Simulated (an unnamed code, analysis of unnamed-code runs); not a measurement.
**V_S in MgS (Fm-3m), charge +1**

How does the lattice of MgS (Fm-3m) respond to V_S at charge +1, and which states lie at the filling edge? The model is a cell of 64 host atoms with 1 S taken out.

Main program and level: unnamed code; plane-wave PAW DFT, PBEsol; relaxation and single points of a defect supercell at fixed charge in a uniform background.

**1. The starting structure**

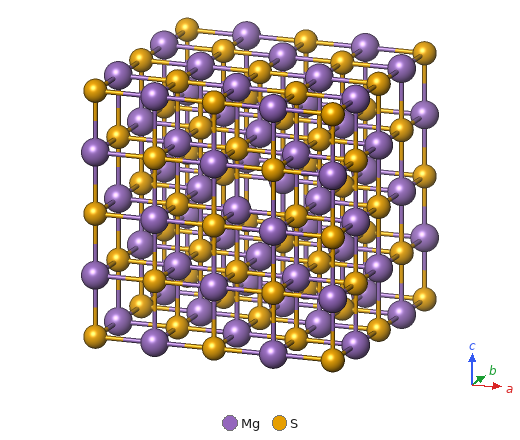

The cell as given, slightly off an axis (magnesium purple, sulfur orange). Some periodic images of atoms are drawn too.

The cell holds 63 atoms: 32 Mg and 31 S. Cell: a = 10.364 Å, b = 10.364 Å, c = 10.364 Å, α = 90.0°, β = 90.0°, γ = 90.0°. It derives from MgS (space group Fm-3m). Nearest the centre at fractional (0.250, 0.500, 0.500): Mg28 at 2.59 Å, Mg27 at 2.59 Å, Mg12 at 2.59 Å, Mg19 at 2.59 Å, Mg25 at 2.59 Å, Mg56 at 2.59 Å, S31 at 3.66 Å, S14 at 3.66 Å. The cell carries charge +1.

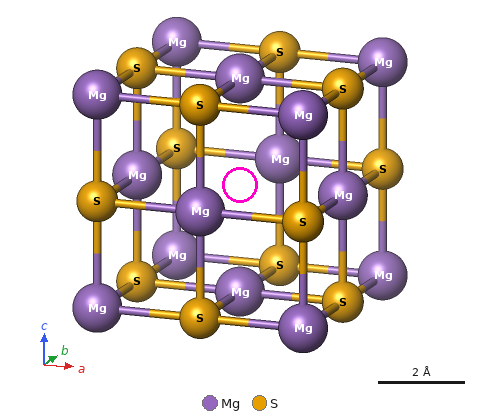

The atoms within 5 Å of the centre. A ring marks the centre wherever it is empty.

Coordinates:

```xyz
63
Lattice="10.3638 0.0000 0.0000 0.0000 10.3638 0.0000 0.0000 0.0000 10.3638" Properties=species:S:1:pos:R:3 pbc="T T T"
Mg    0.0000    0.0000    0.0000
Mg    0.0000    2.5910    2.5910
Mg    2.5910    0.0000    2.5910
Mg    2.5910    2.5910    0.0000
S     0.0000    0.0000    2.5910
S     0.0000    2.5910    0.0000
S     2.5910    0.0000    0.0000
S     2.5910    2.5910    2.5910
Mg    0.0000    0.0000    5.1819
Mg    0.0000    2.5910    7.7729
Mg    2.5910    0.0000    7.7729
Mg    2.5910    2.5910    5.1819
S     0.0000    0.0000    7.7729
S     0.0000    2.5910    5.1819
S     2.5910    0.0000    5.1819
S     2.5910    2.5910    7.7729
Mg    0.0000    5.1819    0.0000
Mg    0.0000    7.7729    2.5910
Mg    2.5910    5.1819    2.5910
Mg    2.5910    7.7729    0.0000
S     0.0000    5.1819    2.5910
S     0.0000    7.7729    0.0000
S     2.5910    5.1819    0.0000
S     2.5910    7.7729    2.5910
Mg    0.0000    5.1819    5.1819
Mg    0.0000    7.7729    7.7729
Mg    2.5910    5.1819    7.7729
Mg    2.5910    7.7729    5.1819
S     0.0000    5.1819    7.7729
S     0.0000    7.7729    5.1819
S     2.5910    7.7729    7.7729
Mg    5.1819    0.0000    0.0000
Mg    5.1819    2.5910    2.5910
Mg    7.7729    0.0000    2.5910
Mg    7.7729    2.5910    0.0000
S     5.1819    0.0000    2.5910
S     5.1819    2.5910    0.0000
S     7.7729    0.0000    0.0000
S     7.7729    2.5910    2.5910
Mg    5.1819    0.0000    5.1819
Mg    5.1819    2.5910    7.7729
Mg    7.7729    0.0000    7.7729
Mg    7.7729    2.5910    5.1819
S     5.1819    0.0000    7.7729
S     5.1819    2.5910    5.1819
S     7.7729    0.0000    5.1819
S     7.7729    2.5910    7.7729
Mg    5.1819    5.1819    0.0000
Mg    5.1819    7.7729    2.5910
Mg    7.7729    5.1819    2.5910
Mg    7.7729    7.7729    0.0000
S     5.1819    5.1819    2.5910
S     5.1819    7.7729    0.0000
S     7.7729    5.1819    0.0000
S     7.7729    7.7729    2.5910
Mg    5.1819    5.1819    5.1819
Mg    5.1819    7.7729    7.7729
Mg    7.7729    5.1819    7.7729
Mg    7.7729    7.7729    5.1819
S     5.1819    5.1819    7.7729
S     5.1819    7.7729    5.1819
S     7.7729    5.1819    5.1819
S     7.7729    7.7729    7.7729
```

The host's dielectric constants go in as inputs: 5.53 for the electrons alone, 14.81 with the ions, from a response run on this crystal (DFPT, PBEsol) at that run's own cell.

The cell's shortest repeat is 10.4 Å.

Spin is on, and the cell's moment is fixed at 1 μB.

**2. Geometry, PBEsol**

Each atom starts 0.05 Å or so off its site in a random direction: a symmetric start keeps its symmetry, and would miss off-centre moves and Jahn–Teller distortions. Forces are taken at the zone centre alone. The cell holds 1 electron fewer than the neutral one, with a uniform background that keeps it neutral on the whole. The electron count is odd, so at least one spin is unpaired; this run locks the moment at 1 μB.

The input, qp1_M1.relax_smeared/input.yaml:

```yaml
crystal:
  lattice:
    - [5.18190256, 0.0, 0.0]
    - [0.0, 5.18190256, 0.0]
    - [0.0, 0.0, 5.18190256]
  atoms:
    - { symbol: Mg, position: [0.0, 0.0, 0.0] }
    - { symbol: Mg, position: [0.0, 0.5, 0.5] }
    - { symbol: Mg, position: [0.5, 0.0, 0.5] }
    - { symbol: Mg, position: [0.5, 0.5, 0.0] }
    - { symbol: S, position: [0.0, 0.0, 0.5] }
    - { symbol: S, position: [0.0, 0.5, 0.0] }
    - { symbol: S, position: [0.5, 0.0, 0.0] }
    - { symbol: S, position: [0.5, 0.5, 0.5] }
  supercell: [2, 2, 2]
  defects: [{ vacancy: 30 }]
total_charge: 1
basis:
  ecutwfc: 420
  xc_grid: 2
hamiltonian:
  xc: pbesol
kpoints:
  mp_grid: { grid: [1, 1, 1] }
magnetization:
  spin_polarized: true
  initial_magnetization: 1
  spin_locking: { lock_magnetization: hard }
scf:
  occupations: { method: fermi_dirac, width: 0.01 }
  max_iter: 80
output:
  forces: true
  charged_corrections: { epsilon: 5.53, static_epsilon: 14.81 }
relax:
  f_tol: 0.01
  max_steps: 80
  random_displacement: { amplitude: 0.05, seed: 7 }
checkpoint:
  write: "../qp1_M1.relax_smeared.run"
  compress: false
  write_wavefunctions: true
  write_every: 100000
```

Command:

```bash
dft run input.yaml --threads 4 --pin off --max-ram 7536MiB --backend cpu --events-out ev --progress --plain --runs-dir out
```

Numbers of over 12 decimals in the logs are rounded to 6 here.

Log:

```text
[... repeated set-up lines and file paths are left out, and long positions are rounded to six places ...]
Engine: dft, x86_64-unknown-linux-gnu
Pseudopotentials: kind: paw
Pseudopotential: Mg, paw, valence charge 10, recommended cutoff 420 eV (normal), Mg.paw
Pseudopotential: S, paw, valence charge 6, recommended cutoff 420 eV (normal), S.paw
Functional definition: PBEsol
  exchange = pbesol_x
  correlation = pbesol_c
Crystal: 63 atoms, lattice volume = 1113.160 Å³
Basis set: ecut = 420 eV, 21823 PW (Γ), exchange–correlation on 144×144×144 points (8 copies of the dense FFT grid, shifted against one another)
Bands: 316, of which v1, the nominal top of the filled ones, is band 253 counted from 1 (252 counted from 0)
Symmetry: 1 space group operations
k-points: 1
Non-local potential: Mg, projectors of the file, l = 0: 3, l = 1: 2, l = 2: 1
Non-local potential: S, projectors of the file, l = 0: 2, l = 1: 2, l = 2: 2
PAW form: soft (Blöchl's): semilocal exchange-correlation on the pseudo side does not see the compensation charge
PAW frozen core: Mg, regenerated for the run's functional, and the local potential with it (the file was generated under x = pbe(κ = 0.804, μ = 0.219515), c = pbe(β = 0.066725))
PAW frozen core: S, regenerated for the run's functional, and the local potential with it (the file was generated under x = pbe(κ = 0.804, μ = 0.219515), c = pbe(β = 0.066725))
PAW one-centre angular grid: Mg, 110 points (default); XC on 64 Gauss nodes
PAW one-centre angular grid: S, 110 points (default); XC on 64 Gauss nodes
Initial density: superposition of atomic densities (chi_scale 0.1, normalization cell, long waves kept (reshape's long-wave potential 0.18 eV rms))
Starting moments: Σ|m| = 1 μB on 63 of 63 sites
Initial wavefunctions: pseudopotential atomic-orbital guess
Functional: x = pbesol(κ = 0.804, μ = 0.123457), c = pbesol(β = 0.046)
iter 1 solved again at ethr=1.92e-3 eV; its pass at ethr=3.10e-3 eV (dr2=9.68e0 eV) is discarded
SCF iter   1: F=—  HF=-88715.572999 eV  |F-HF|=—  |Δ(HF+E_count)|=         —  Δρ=1.96e-2 (↑1.73e-2 ↓1.96e-2)  dr2=9.68e0  dr2_m=3.87e-2  M=1.000 μB ∫|m|=1.008 μB  β_m=0.30  ethr=1.92e-3  ⟨swp⟩=14.0  Hψ=6678  notcnv=0  defer=15
preconditioner: auto → Resta (q_TF=auto, 2.392 Å⁻¹)  ε∞=4.0  [insulator: Δε(μ)=1.264 eV  Ē_g=10.170 eV  σ=0.010 eV  W_gap=1.00  n_scr=250 (ndim 8)  ℏωp=17.6 eV  f_vac=0.000  D(μ)=0.00/eV (n_scr^D=0)  ε∞_Penn≈4.0]
spin=Collinear: Resta preconditioning applied to the charge; magnetization (m = ρ↑ − ρ↓) channel mixes plain (no charge-response kernel on spin).
SCF iter   2: F=—  HF=-88714.523488 eV  |F-HF|=—  |Δ(HF+E_count)|=    1.05e0  Δρ=1.37e-2 (↑1.21e-2 ↓1.37e-2)  dr2=4.85e0  dr2_m=2.15e-2  M=1.000 μB ∫|m|=1.014 μB  β_m=0.63  ethr=1.92e-3  ⟨swp⟩=5.0  Hψ=784  notcnv=0  defer=4
SCF iter   3: F=—  HF=-88714.376017 eV  |F-HF|=—  |Δ(HF+E_count)|=   1.47e-1  Δρ=1.76e-3 (↑1.68e-3 ↓1.76e-3)  dr2=1.09e-1  dr2_m=4.12e-4  M=1.000 μB ∫|m|=1.047 μB  β_m=0.74  ethr=9.60e-4  ⟨swp⟩=3.0  Hψ=1183  notcnv=0  defer=116
SCF iter   4: F=—  HF=-88714.421553 eV  |F-HF|=—  |Δ(HF+E_count)|=   4.55e-2  Δρ=3.22e-4 (↑2.95e-4 ↓3.22e-4)  dr2=2.52e-3  dr2_m=1.43e-5  M=1.000 μB ∫|m|=1.055 μB  β_m=0.87  ethr=2.16e-5  ⟨swp⟩=3.0  Hψ=716  notcnv=0  defer=116
SCF iter   5: F=—  HF=-88714.423018 eV  |F-HF|=—  |Δ(HF+E_count)|=   1.46e-3  Δρ=5.78e-5 (↑5.60e-5 ↓5.78e-5)  dr2=2.09e-4  dr2_m=1.82e-7  M=1.000 μB ∫|m|=1.053 μB  β_m=0.88  ethr=4.99e-7  ⟨swp⟩=2.0  Hψ=775  notcnv=0  defer=116
SCF iter   6: F=—  HF=-88714.423868 eV  |F-HF|=—  |Δ(HF+E_count)|=   8.51e-4  Δρ=1.39e-5 (↑1.37e-5 ↓1.39e-5)  dr2=1.05e-5  dr2_m=6.50e-9  M=1.000 μB ∫|m|=1.053 μB  β_m=0.94  ethr=4.15e-8  ⟨swp⟩=2.0  Hψ=820  notcnv=0  defer=116
SCF iter   7: F=-88714.423872 eV  HF=-88714.423872 eV  |F-HF|=2.55e-7  |Δ(HF+E_count)|=   3.95e-6  Δρ=3.48e-6 (↑3.35e-6 ↓3.48e-6)  dr2=8.26e-7  dr2_m=4.21e-10  M=1.000 μB ∫|m|=1.053 μB  ethr=4.95e-10  ⟨swp⟩=4.0  Hψ=1790  notcnv=0
SCF 1 converged in 7 iterations: F = -88714.423872 eV  dr2 = 8.26e-7
  greatest PAW one-centre occupation: 1.000 electrons in one spin orbital (limit 2), on the Mg atom at site 16 (counted from 0), in its partial waves of l = 0
relax step   1: F+E_penalty+E_count = -88714.42387191 eV  Δ(F+E_penalty+E_count) = +0.000e0 eV  max|allowed force component| = 7.390e-1 eV/Å  Δτ_max = 0.0000 Å  (7 SCF iters, dr2 threshold 2.50e-6 eV, accepted)
[... the SCF cycles and remarks between the steps are left out from here to the last step ...]
relax step   2: F+E_penalty+E_count = -88715.01884600 eV  Δ(F+E_penalty+E_count) = -5.950e-1 eV  max|allowed force component| = 2.584e-1 eV/Å  Δτ_max = 0.1524 Å  (5 SCF iters, dr2 threshold 3.41e-5 eV, accepted)
relax step   3: F+E_penalty+E_count = -88715.12884559 eV  Δ(F+E_penalty+E_count) = -1.100e-1 eV  max|allowed force component| = 1.183e-2 eV/Å  Δτ_max = 0.0603 Å  (5 SCF iters, dr2 threshold 4.17e-6 eV, accepted)
relax step   4: F+E_penalty+E_count = -88715.12884675 eV  Δ(F+E_penalty+E_count) = -1.166e-6 eV  max|allowed force component| = 1.178e-2 eV/Å  Δτ_max = 0.0000 Å  (4 SCF iters, accepted)
SCF iter   1: F=—  HF=-88715.128211 eV  |F-HF|=—  |Δ(HF+E_count)|=         —  Δρ=7.37e-5 (↑6.48e-5 ↓7.37e-5)  dr2=1.33e-4  dr2_m=4.55e-7  M=1.000 μB ∫|m|=1.058 μB  β_m=0.30  ethr=4.48e-7  ⟨swp⟩=6.0  Hψ=1497  notcnv=0  defer=119
SCF iter   2: F=—  HF=-88715.128212 eV  |F-HF|=—  |Δ(HF+E_count)|=   1.24e-6  Δρ=5.34e-5 (↑4.71e-5 ↓5.34e-5)  dr2=6.55e-5  dr2_m=2.27e-7  M=1.000 μB ∫|m|=1.058 μB  β_m=0.65  ethr=2.63e-8  ⟨swp⟩=1.0  Hψ=728  notcnv=0  defer=119
SCF iter   3: F=—  HF=-88715.128996 eV  |F-HF|=—  |Δ(HF+E_count)|=   7.83e-4  Δρ=4.38e-6 (↑4.30e-6 ↓4.38e-6)  dr2=5.85e-7  dr2_m=1.05e-9  M=1.000 μB ∫|m|=1.058 μB  β_m=0.74  ethr=1.30e-8  ⟨swp⟩=2.5  Hψ=955  notcnv=0  defer=119
SCF iter   4: F=-88715.128996 eV  HF=-88715.128996 eV  |F-HF|=1.12e-9  |Δ(HF+E_count)|=   2.92e-7  Δρ=1.24e-6 (↑1.19e-6 ↓1.24e-6)  dr2=6.81e-8  dr2_m=9.76e-11  M=1.000 μB ∫|m|=1.058 μB  ethr=1.98e-11  ⟨swp⟩=3.5  Hψ=1651  notcnv=0
SCF 5 converged in 4 iterations: F = -88715.128996 eV  dr2 = 6.81e-8
relax step   5: F+E_penalty+E_count = -88715.12899615 eV  Δ(F+E_penalty+E_count) = -1.494e-4 eV  max|allowed force component| = 5.293e-4 eV/Å  Δτ_max = 0.0029 Å  (4 SCF iters, accepted)
NSCF: frozen V_eff on 1 k-points
the band table was solved once a step of the walk had ended and its energy, with any forces and stress, was formed, with the checks that follow a solve (2624 applications of the Hamiltonian). They found nothing against the state; [...]
SCF converged after 4 iterations
Magnetization: 1.0000 μB (253.0000 up, 252.0000 down)
Absolute magnetization: 1.0576 μB (∫|ρ↑−ρ↓|, with the PAW one-centre terms)
Spin contamination: 0.0030 ħ² per cell (⟨S²⟩ above its minimum at these occupations)
Per-site moments (μB) at R_I (Å): [(0.000579283, 1.066872), (0.00143, 1.067069), (0.00372067, 1.065855), [... 60 left out ...]
Free energy (F): -88715.128996 eV
Harris-Foulkes:  -88715.128996 eV  (|F-HF|=1.12e-9)
Internal energy: -88715.128996 eV  (E = F + TS)
E sigma→0 (E₀):  -88715.128996 eV
Fermi energy:    7.945584 (↑ 8.322414, ↓ 7.310994) eV
--- Per-component energies (eV) ---
  E_band       = -10604.752572
  E_kinetic    = 5809.658389
  E_local      = -53625.645066  (includes V_loc(G=0)·N_el)
  E_nonlocal   = 3946.017411
  E_hartree    = 19124.388306
  E_xc         = -3939.341517
  E_vxc        = -3954.560887  (∫ρ·V_xc dr)
  E_paw        = -27118.575811  (= ΣΔE_a)
  E_vpaw       = -1028.997697  (= ΣTr[D̂ρ^β])
  E_aug_tail   = -0.000075  (compensation charges beyond the density's cutoff)
  E_ewald      = -32915.434653
  E_core_change = 3.804021  (= ΣΔE_core)
  E_smearing   = -0.000000  (= −TS)
  E_closure    = 0.000000  (closes the sum)
  E_deformation_potential = 13.454977  (in the stress; not in F)
  Σ components = -88715.128996   (vs F -88715.128996, Δ=0.00e0)
--- Forces (eV/Å), atoms counted from 1 ---
  atom   1  Mg    -0.00031145     0.00012551     0.00001802
  atom   2  Mg     0.00003769    -0.00008604     0.00008934
  [... 5 atoms left out ...]
  atom   8  S     -0.00003914    -0.00023484    -0.00032928
  [... 3 atoms left out ...]
  atom  12  Mg     0.00007682     0.00014907     0.00030898
  [... 1 atom left out ...]
  atom  14  S      0.00016809    -0.00023109     0.00013469
  [... 4 atoms left out ...]
  atom  19  Mg     0.00012419    -0.00011842    -0.00006207
  [... 4 atoms left out ...]
  atom  24  S      0.00003996     0.00002585    -0.00007690
  atom  25  Mg     0.00006078     0.00015059     0.00009846
  [... 1 atom left out ...]
  atom  27  Mg     0.00007848     0.00021280    -0.00052869
  atom  28  Mg     0.00016213    -0.00011466     0.00010478
  [... 2 atoms left out ...]
  atom  31  S     -0.00017202     0.00031443     0.00004128
  [... 24 atoms left out ...]
  atom  56  Mg    -0.00029208     0.00024089     0.00016592
  [... 7 atoms left out ...]
  max |Σ_I F_I| component: 1.24e-4 eV/Å
--- Charged-cell corrections in eV (Makov–Payne, q = +1.000 e, ε = 14.810) ---
  F (periodic)     = -88715.128996  (uncorrected; the corrections below are reported, never added to it)
  E_corr1          = +0.133092  (monopole, q²α_M/2εL)
  F Makov-Payne    = -88714.995904  (F + E_corr1; no measured alignment; for a localised charge, not one spread in a band: unchecked)
  no potential alignment in this run, which stands beside a crystal: run the host's input off dft write-host-input, and read the two finished runs by dft place-levels (neither reads a slab, a wire or a sheet, whose cell leaves a vacuum)
--- Band table (eV) ---
  k-point 0 ↑: bands = ["-68.0702", "-68.0702", "-68.0702", "-68.0702", [... 308 left out ...] "13.9697", "13.9815", "13.9815", "13.9816"]
  k-point 0 ↓: bands = ["-68.0643", "-68.0642", "-68.0642", "-68.0642", [... 308 left out ...] "13.9777", "13.9889", "13.9889", "13.9891"]
--- Relaxed structure (5 steps of the walk, 5 accepted, 0 SCFs on fresh bases) ---
  F+E_penalty+E_count = -88715.12899615 eV   max|allowed force component| = 5.293e-4 eV/Å
  atoms:
    - { symbol: Mg, position: [-2.4696719059644637e-5, -0.000604, -0.000118] }
    - { symbol: Mg, position: [4.50354207900755e-6, 0.249012, 0.249474] }
    [... 5 atoms left out ...]
    - { symbol: S, position: [0.250407, 0.252737, 0.253211] }
    [... 3 atoms left out ...]
    - { symbol: Mg, position: [0.250404, 0.240740, 0.499871] }
    [... 1 atom left out ...]
    - { symbol: S, position: [0.003724, 0.252734, 0.499874] }
    [... 4 atoms left out ...]
    - { symbol: Mg, position: [0.250401, 0.499413, 0.241231] }
    [... 4 atoms left out ...]
    - { symbol: S, position: [0.250409, 0.746085, 0.253210] }
    - { symbol: Mg, position: [-0.008259, 0.499407, 0.499884] }
    [... 1 atom left out ...]
    - { symbol: Mg, position: [0.250404, 0.499397, 0.758572] }
    - { symbol: Mg, position: [0.250404, 0.758075, 0.499884] }
    [... 2 atoms left out ...]
    - { symbol: S, position: [0.250415, 0.746068, 0.746558] }
    [... 24 atoms left out ...]
    - { symbol: Mg, position: [0.509079, 0.499402, 0.499878] }
    [... 7 atoms left out ...]
```

The job ended after 30 s (4 threads of Intel Xeon 6975P-C (Granite Rapids), shared host; peak memory 2.2 GiB).

Step by step:

```tsv
step	energy less that of the first step (eV)	largest force component (eV/Å)
1	0.0000	0.7390
2	-0.5950	0.2584
3	-0.7050	0.0118
4	-0.7050	0.0118
5	-0.7051	0.0005
```

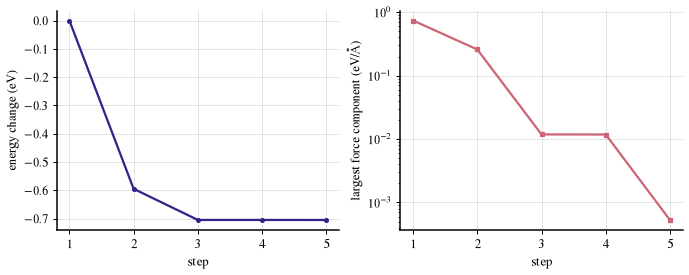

Energy and largest force along the relaxation.

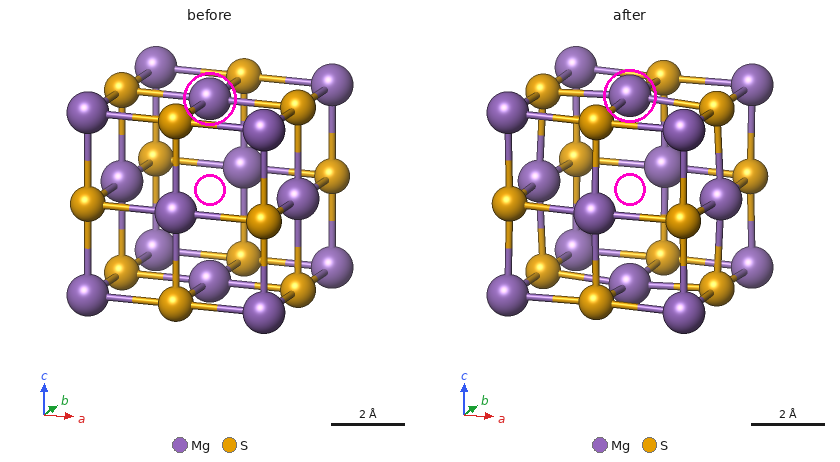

Before and after: the atoms that start within 5 Å of the centre. Mg27, which moves most, is ringed if it is among them. A ring with no atom in it marks the empty centre.

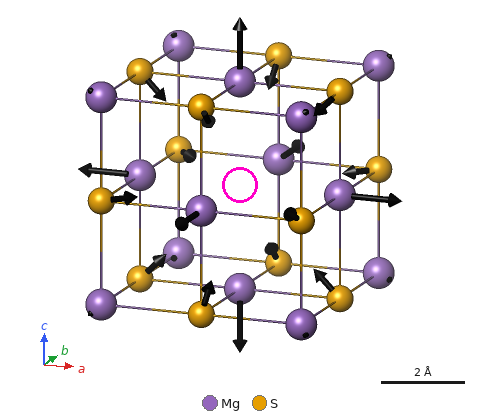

Displacements in the relaxation from the typed sites near the centre, exaggerated, the mean shift taken out; the longest in the cell stands for 0.09 Å. A ring marks the centre wherever it is empty.

The atoms that moved most (Å, from the sites as typed, ahead of the random displacement, the mean shift of all atoms taken out):

```tsv
atom	dx	dy	dz	length
Mg27	0.000	0.000	0.090	0.090
Mg28	0.000	0.090	0.000	0.090
Mg56	0.090	0.000	0.000	0.090
Mg25	-0.090	0.000	0.000	0.090
Mg12	0.000	-0.090	0.000	0.090
Mg19	0.000	0.000	-0.090	0.090
S16	0.000	0.034	-0.035	0.049
S8	0.000	0.035	0.035	0.049
```

The largest force component ends at 0.0005 eV/Å, within the tolerance of 0.01 eV/Å. The energy fell by 0.71 eV, counted from the randomly displaced start.

Neighbours of the ideal centre at the end:

```tsv
atom	distance (Å)
Mg28	2.675
Mg25	2.677
Mg27	2.680
Mg19	2.682
Mg56	2.685
Mg12	2.687
S30	3.608
S31	3.610
S29	3.612
S24	3.612
S21	3.613
S61	3.614
S14	3.617
S60	3.618
S16	3.619
S52	3.619
```

(Continued in part 2 of 2.)

[Logs are printed without paths, hosts, clocks, repeated set-up lines and the standing remarks that a program may print on its own settings, such as how far it seeks lower states.]

[Hosts, paths, dates, database ids (printed as entryN), source tags and the programs' standing remarks are cut or masked in the printed files.]

[A defect's name tells the site on which it was built; relaxed atoms can leave that site.]

[For some hosts the program warned that the k-mesh of the response run may be too coarse for force constants and the static dielectric constant; such warnings are not shown here.]
